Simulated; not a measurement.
**Phonon calculation of C2H3ClFN**

System: C2H3ClFN.
Method: RKS PBE0-D4/def2-TZVP.

The geometry comes from this level: PBE0-D4/def2-TZVP. Figures and captions count atoms from 1; the log counts them from 0 in places.

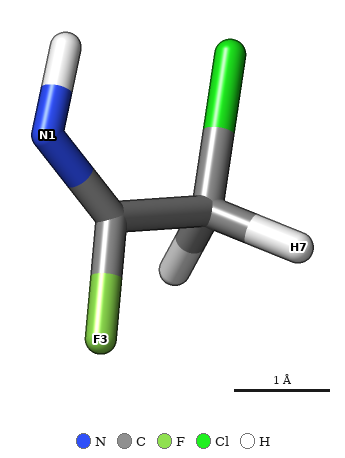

Fig. 1: The structure as given in the input (stick view, seen at a tilt; atoms are numbered from 1 in the order of the input). Bond lengths as drawn: C–C 1.50 Å, C–Cl 1.76 Å, C–F 1.34 Å, C–H 1.09 Å, C–N 1.24 Å and H–N 1.02 Å.

## Input file
```yaml
crystal:
  periodic: [false, false, false]
  atoms:
    - {symbol: N, position_ang: [0.628728, 1.050756, 1.161728]}
    - {symbol: C, position_ang: [0.453105, -0.048708, 0.616157]}
    - {symbol: F, position_ang: [1.022182, -1.140135, 1.142284]}
    - {symbol: C, position_ang: [-0.317364, -0.463856, -0.601117]}
    - {symbol: Cl, position_ang: [-1.120790, 0.890979, -1.394003]}
    - {symbol: H, position_ang: [0.137870, 1.781288, 0.651648]}
    - {symbol: H, position_ang: [0.361493, -0.930621, -1.315618]}
    - {symbol: H, position_ang: [-1.073123, -1.196804, -0.316777]}
basis:
  gaussian: {orbitals: def2-TZVP}
hamiltonian: {xc: pbe0, dispersion: d4}
phonons: {temperatures: {t_min: 298.15, t_max: 900, t_step: 200}}
```

Machine: 2 threads of Arm Neoverse V1, 23 GiB of memory available, shared host.

Launch command:
```bash
dft run in.yaml --threads 2 --pin off --events-out ev --progress --plain --max-ram 4352MiB
```

## The program's output
```
Functional definition: PBE0
  name "PBE0"
  cite "Adamo & Barone, J. Chem. Phys. 110, 6158 (1999) doi:10.1063/1.478522"
  cite "Perdew, Burke & Ernzerhof, Phys. Rev. Lett. 77, 3865 (1996) doi:10.1103/PhysRevLett.77.3865"
  parent pbe
  parameter a = 0.25
  parameter kappa = 0.804
  parameter beta = 0.06672455060314922
  exchange = (1 - a)*pbe_x(kappa = kappa, mu = beta*pi^2/3) + a*exact_x
  correlation = pbe_c(beta = beta)
1071 factors; their error is unknown
mean field evaluation 1: about -18838.0919 eV, gradient 5.6e1 eV
mean field evaluation 2: about -18832.3945 eV, gradient 7.3e1 eV
mean field evaluation 4: about -18844.0531 eV, gradient 4.7e0 eV
mean field evaluation 8: about -18844.0999 eV, gradient 8.8e-2 eV
mean field evaluation 16: about -18844.1473 eV, gradient 5.9e-5 eV
mean field -18844.14734014 eV, -692.5096417285 hartree, gradient 5.9e-5 eV, S^2 0.000000; 0 other end points of the search recorded, 0 dependent functions left out
the calculation of the forces begins
reference -18844.14736323 eV, -692.5096425768 hartree; 24, 24 occupied and 155, 155 virtual orbitals, 1071 factors
these checks for a lower state are left out or cut short: stability, starts, cluster_reference, orbital_swaps, neighbouring_geometries, increment
1071 factors; their error is unknown
mean field -18844.14729650 eV, -692.5096401247 hartree, gradient 1.7e-6 eV, S^2 0.000000; 0 other end points of the search recorded, 0 dependent functions left out
[... from here on the field's lines of each further geometry are left out, up to the last ...]
the calculation of the forces begins
reference -18844.14734023 eV, -692.5096417316 hartree; 24, 24 occupied and 155, 155 virtual orbitals, 1071 factors
these checks for a lower state are left out or cut short: stability, starts, cluster_reference, orbital_swaps, neighbouring_geometries, increment
1071 factors; their error is unknown
mean field evaluation 352: about -18844.1473 eV, gradient 1.5e-6 eV
mean field -18844.14732148 eV, -692.5096410426 hartree, gradient 1.7e-6 eV, S^2 0.000000; 0 other end points of the search recorded, 0 dependent functions left out
the calculation of the forces begins
reference -18844.14734456 eV, -692.5096418909 hartree; 24, 24 occupied and 155, 155 virtual orbitals, 1071 factors
Total energy: -18844.27910008 eV, -692.5144838168 hartree
Atom 0 at     0.628728     1.050756     1.161728 Å, force    -0.000000     0.000021    -0.000056 eV/Å
Atom 1 at     0.453105    -0.048708     0.616157 Å, force    -0.000523     0.000155    -0.000725 eV/Å
Atom 2 at     1.022182    -1.140135     1.142284 Å, force     0.000464    -0.000565     0.000588 eV/Å
Atom 3 at    -0.317364    -0.463856    -0.601117 Å, force     0.000319    -0.001049     0.000235 eV/Å
Atom 4 at    -1.120790     0.890979    -1.394003 Å, force    -0.000278     0.000441    -0.000217 eV/Å
Atom 5 at     0.137870     1.781288     0.651648 Å, force     0.000023     0.000292     0.000097 eV/Å
Atom 6 at     0.361493    -0.930621    -1.315618 Å, force    -0.000403     0.000287     0.000339 eV/Å
Atom 7 at    -1.073123    -1.196804    -0.316777 Å, force     0.000397     0.000417    -0.000261 eV/Å
Dipole moment:    -0.233165    -0.201947    -0.388658 e Å
Vibrations: 105.70 231.52 396.55 514.02 594.11 816.63 890.39 923.54 956.86 1034.08 1197.23 1248.98 1364.45 1452.19 1828.92 3096.80 3151.35 3535.05 cm⁻¹, zero-point energy 1.446794 eV
```

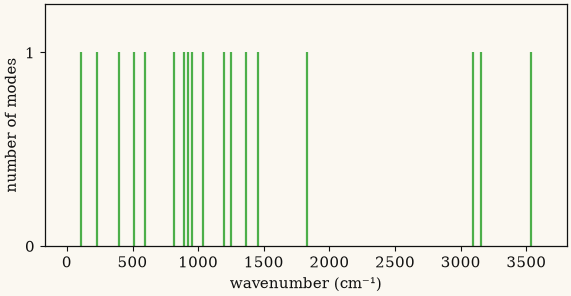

Fig. 2: Harmonic vibrational wavenumbers from the force constants; neighbouring modes closer than 16 cm⁻¹ are counted in one stick. 18 modes from 106 to 3535 cm⁻¹, none imaginary.

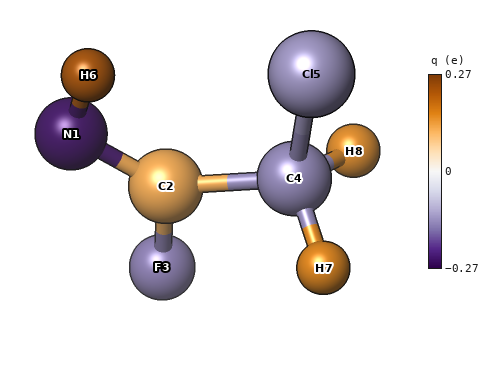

Fig. 3: Mulliken charges, as the colour of each atom (ball-and-stick view, seen at a tilt; atoms are numbered from 1 in the order of the input). By element: N −0.25, C −0.14 to +0.13, F −0.16, Cl −0.12 and H +0.16 to +0.23 e.

## Results in brief

```csv
quantity,value
outcome,converged
total energy,−18844.2791 eV
mean-field energy,−18844.1474 eV
dispersion energy,−0.1317 eV
largest force (length of the vector),0.001 eV/Å
dipole moment,2.38 D
wall time,2.4 min (CPU time 4.7 min)
peak memory,0.42 GiB
```
